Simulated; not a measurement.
# ClF3MoS: reading failed and doubtful runs

4 inputs were typed for ClF3MoS. Each is run as it stands; the log then has to tell whether the result can be used.

Computed with an electronic-structure code, Gaussian basis. Level: the settings change from run to run.

## Step 1: The relaxed structure

An earlier PBE0-D4 in a triple-zeta def2 set relaxation fixed the geometry. Mo takes a core potential in def2 sets; no spin-orbit term is included.

SMILES `[F][Mo]([F])([F])(=[S])[Cl]`, 6 atoms, charge 0, spin multiplicity 1.

Atoms are counted from 1 here; the program's logs count them from 0.

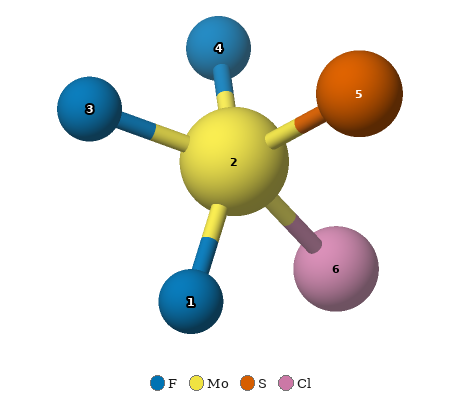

The geometry (fluorine blue, molybdenum yellow, sulfur orange, chlorine pink); atoms are numbered from 1 in the order of the file.

## Step 2: Try 1

Input file in.yaml:

```yaml
crystal:
  periodic: [false, false, false]
  atoms:
    - {symbol: F, position_ang: [-1.369335, 0.742577, -0.968270]}
    - {symbol: Mo, position_ang: [-0.014815, -0.063188, -0.024182]}
    - {symbol: F, position_ang: [-1.040069, -1.583177, -0.179142]}
    - {symbol: F, position_ang: [0.640798, -0.864263, 1.493625]}
    - {symbol: S, position_ang: [1.527497, -0.214175, -1.382034]}
    - {symbol: Cl, position_ang: [0.297925, 1.918327, 1.013802]}
basis:
  gaussian: {orbitals: def2-mTZVP, fitting: {mean_field: cc-pVTZ-jkfit}}
hamiltonian: {xc: {name: PBE0}, pseudopotentials: {relativity: scalar}}
```

The run is started by

```console
$ dft run in.yaml --threads 4 --pin off --events-out ev --progress --plain --max-ram 10444MiB
```

Standard output:

```text
Functional definition: PBE0
  name "PBE0"
  cite "Adamo & Barone, J. Chem. Phys. 110, 6158 (1999) doi:10.1063/1.478522"
  cite "Perdew, Burke & Ernzerhof, Phys. Rev. Lett. 77, 3865 (1996) doi:10.1103/PhysRevLett.77.3865"
  parent pbe
  parameter a = 0.25
  parameter kappa = 0.804
  parameter beta = 0.06672455060314922
  exchange = (1 - a)*pbe_x(kappa = kappa, mu = beta*pi^2/3) + a*exact_x
  correlation = pbe_c(beta = beta)
Error: <dir> the basis set cc-pVTZ-JKFIT has no functions for Mo
```

It took 0.05 s on 4 threads of Intel Xeon Platinum 8488C, shared host.

Diagnosis: The program refused the input. The fitting set named has no entry for an element of this molecule. Cure: leave the fitting key out, or name a set that covers all elements and suits the basis.

## Step 3: Try 2

Input file in.yaml:

```yaml
crystal:
  periodic: [false, false, false]
  atoms:
    - {symbol: F, position_ang: [-1.474513, 0.778362, -0.962316]}
    - {symbol: Mo, position_ang: [0.063368, -0.143819, -0.003653]}
    - {symbol: F, position_ang: [-0.881313, -1.484869, -0.154429]}
    - {symbol: F, position_ang: [0.708389, -0.769515, 1.463451]}
    - {symbol: S, position_ang: [1.625450, -0.239052, -1.406454]}
    - {symbol: Cl, position_ang: [0.366405, 1.882787, 0.909749]}
basis:
  gaussian: {orbitals: def2-SVP}
hamiltonian: {xc: {name: wB97X}}
scf: {lower_state_search: light}
relax: {f_tol: 0.0001, max_steps: 1}
output: {forces: true}
```

Same command.

Standard output:

```text
Functional definition: wB97X
  name "wB97X"
  cite "Chai & Head-Gordon, J. Chem. Phys. 128, 084106 (2008) doi:10.1063/1.2834918"
  cite "Becke, J. Chem. Phys. 107, 8554 (1997) doi:10.1063/1.475007"
  parameter omega = 0.3/bohr
  parameter cx = 0.157706
  parameter cx1 = 0.726479
  parameter cx2 = 1.04760
  parameter cx3 = -5.70635
  parameter cx4 = 13.2794
  parameter css1 = -4.33879
  parameter css2 = 18.2308
  parameter css3 = -31.7430
  parameter css4 = 17.2901
  parameter cos1 = 2.37031
  parameter cos2 = -11.3995
  parameter cos3 = 6.58405
  parameter cos4 = -3.78132
  # The coefficients of nought are those of the uniform gas.
  exchange = spin_sum(e_x_unif_sr(omega)*poly(b97_u_x, 1 - cx, cx1, cx2, cx3, cx4)) + cx*exact_x_sr(omega)
      + exact_x_lr(omega)
  correlation = spin_sum(e_c_pw_same_spin*poly(b97_u_same, 1, css1, css2, css3, css4))
      + integral(e_c_pw_opposite_spin*poly(b97_u_opposite, 1, cos1, cos2, cos3, cos4))
1123 factors; integrals over basis functions are off by at most 1.9e-4 eV
288 factors; integrals over basis functions are off by at most 5.3e-7 eV
mean field evaluation 1: about -33341.6980 eV, gradient 7.1e1 eV
mean field evaluation 2: about -33283.6054 eV, gradient 2.0e2 eV
mean field evaluation 4: about -33351.6760 eV, gradient 1.0e1 eV
mean field evaluation 8: about -33351.9512 eV, gradient 3.7e-1 eV
mean field evaluation 16: about -33351.9518 eV, gradient 6.3e-4 eV
mean field -33351.95184103 eV, -1225.6616233931 hartree, gradient 4.1e-5 eV, S^2 0.000000; 0 other end points of the search recorded, 0 dependent functions left out
the calculation of the forces begins
reference -33351.95178137 eV, -1225.6616212003 hartree; 37, 37 occupied and 72, 72 virtual orbitals, 1123 factors
relax step   1: F+E_penalty+E_count = -33351.95184103 eV  Δ(F+E_penalty+E_count) = +0.000e0 eV  max|allowed force component| = 1.008e1 eV/Å  Δτ_max = 0.0000 Å  (39 SCF iters, accepted)
Error: geometry relaxation did not converge after 1 steps: max|allowed force component| = 1.01e1 eV/Å (threshold 1.0e-4). Raise `relax.max_steps` over both its present limit and 1, loosen `relax.f_tol`, or start from a geometry closer to equilibrium. Where this run's directory can be resumed (`checkpoint.write`), a resume goes on for up to `relax.max_steps` more
```

Run time: 3.8 s. Hardware: 4 threads of Intel Xeon Platinum 8488C, shared host; peak memory 0.4 GiB.

Diagnosis: The run did not converge. The relaxation is allowed too few steps for its threshold. The start was also shaken off the relaxed geometry, so there is far to go. Fix: raise relax.max_steps.

## Step 4: Try 3

Input file in.yaml:

```yaml
crystal:
  periodic: [true, true, true]
  atoms:
    - {symbol: F, position_ang: [-1.369335, 0.742577, -0.968270]}
    - {symbol: Mo, position_ang: [-0.014815, -0.063188, -0.024182]}
    - {symbol: F, position_ang: [-1.040069, -1.583177, -0.179142]}
    - {symbol: F, position_ang: [0.640798, -0.864263, 1.493625]}
    - {symbol: S, position_ang: [1.527497, -0.214175, -1.382034]}
    - {symbol: Cl, position_ang: [0.297925, 1.918327, 1.013802]}
basis:
  gaussian: {orbitals: def2-TZVPP, final_grid: {core_spheres: 20, valence_spheres: 16, degree: 47}}
total_charge: -1
magnetization: {spin_polarized: true, initial_magnetization: 1}
hamiltonian: {xc: {name: HSE06}}
```

The command is unchanged.

Standard output:

```text
Error: YAML parse error: error: line 2 column 3: crystal: missing field `lattice` (a structure is typed as `lattice` and `atoms`, a molecule's as `atoms` in Å alone, or read from a run's directory, `checkpoint`)
 --> <input>:2:3
  |
1 | crystal:
2 |   periodic: [true, true, true]
  |   ^ crystal: missing field `lattice` (a structure is typed as `lattice` and `atoms`, a molecule's as `atoms` in Å alone, or read from a run's directory, `checkpoint`)
3 |   atoms:
4 |     - {symbol: F, position_ang: [-1.369335, 0.742577, -0.968270]}
  |
```

Wall time 0.05 s (4 threads of Intel Xeon Platinum 8488C, shared host).

**Diagnosis.** Refused before any calculation. The molecule is marked periodic without a cell. It also asks for charge -1 and multiplicity 2, another species or state than the molecule above. To mend it, set periodic to false, or give a lattice, and set charge and spin to those of the species named.

## Step 5: Try 4

Input file in.yaml:

```yaml
crystal:
  periodic: [false, false, false]
  atoms:
    - {symbol: F, position_ang: [-3.163164, 1.715352, -2.236704]}
    - {symbol: Mo, position_ang: [-0.034223, -0.145964, -0.055859]}
    - {symbol: F, position_ang: [-2.402559, -3.657138, -0.413819]}
    - {symbol: F, position_ang: [1.480244, -1.996447, 3.450273]}
    - {symbol: S, position_ang: [3.528519, -0.494745, -3.192498]}
    - {symbol: Cl, position_ang: [0.688206, 4.431335, 2.341883]}
basis:
  gaussian: {orbitals: cc-pVTZ-DK, final_grid: {core_spheres: 8, valence_spheres: 7, degree: 23}}
hamiltonian: {xc: {name: r2SCAN0}, dispersion: d3bj}
```

Launched as before.

Standard output:

```text
Warning: the engine holds no damping parameters fitted to this dispersion correction and functional, so the run takes those fitted to r2scan0 beside the three-body term, which d3bj leaves out (hamiltonian.dispersion, under Limitations)
Functional definition: r2SCAN0
  name "r2SCAN0"
  cite "Bursch, Neugebauer, Ehlert & Grimme, J. Chem. Phys. 156, 134105 (2022) doi:10.1063/5.0086040"
  cite "Furness, Kaplan, Ning, Perdew & Sun, J. Phys. Chem. Lett. 11, 8208 (2020) doi:10.1021/acs.jpclett.0c02405"
  cite "Furness, Kaplan, Ning, Perdew & Sun, J. Phys. Chem. Lett. 11, 9248 (2020) doi:10.1021/acs.jpclett.0c03077"
  parent r2scan
  parameter a = 0.25
  parameter k0 = 0.174
  parameter k1 = 0.065
  parameter a1 = 4.9479
  exchange = (1 - a)*r2scan_x(k0 = k0, k1 = k1, a1 = a1) + a*exact_x
  correlation = r2scan_c
1744 factors; their error is unknown
mean field evaluation 1: about -141582.8654 eV, gradient 1.2e2 eV
mean field evaluation 2: about -137157.4412 eV, gradient 1.2e3 eV
mean field evaluation 4: about -138281.5402 eV, gradient 9.2e2 eV
mean field evaluation 8: about -141713.8517 eV, gradient 2.3e1 eV
mean field evaluation 16: about -141717.0939 eV, gradient 5.4e0 eV
mean field evaluation 32: about -141718.0118 eV, gradient 2.5e-1 eV
mean field evaluation 64: about -141650.6615 eV, gradient 1.0e2 eV
mean field evaluation 96: about -141718.0209 eV, gradient 2.5e-3 eV
Error: SIGTERM received: run cancelled behind 105 evaluations of the mean field
```

It took 91 s on 4 threads of Intel Xeon Platinum 8488C, shared host.

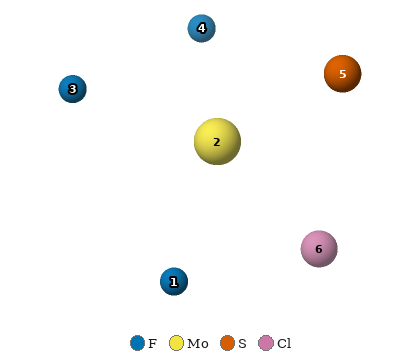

The geometry of this input.

What is wrong: The run hit its time limit. The geometry is stretched to more than twice its size. The shortest distance is 4.24 Å (F1–Mo2), against 1.84 Å in the relaxed molecule. Its coordinates are also moved off the relaxed structure. Cure: use the relaxed coordinates.

## Step 6: How the tries ended

| try | level | ended | cause | time |
| --- | --- | --- | --- | --- |
| 1 | PBE0/def2-mTZVP | refused | the fitting set named has no entry for an element of this molecule | 0.05 s |
| 2 | wB97X/def2-SVP | not converged | the relaxation is allowed too few steps for its threshold | 3.8 s |
| 3 | HSE06/def2-TZVPP | refused | the molecule is marked periodic without a cell | 0.05 s |
| 4 | r2SCAN0/cc-pVTZ-DK | timeout | the geometry is stretched to more than twice its size | 91 s |

**Reading.** 2 refused, 1 not converged, 1 timeout. A refusal costs next to no computing time.
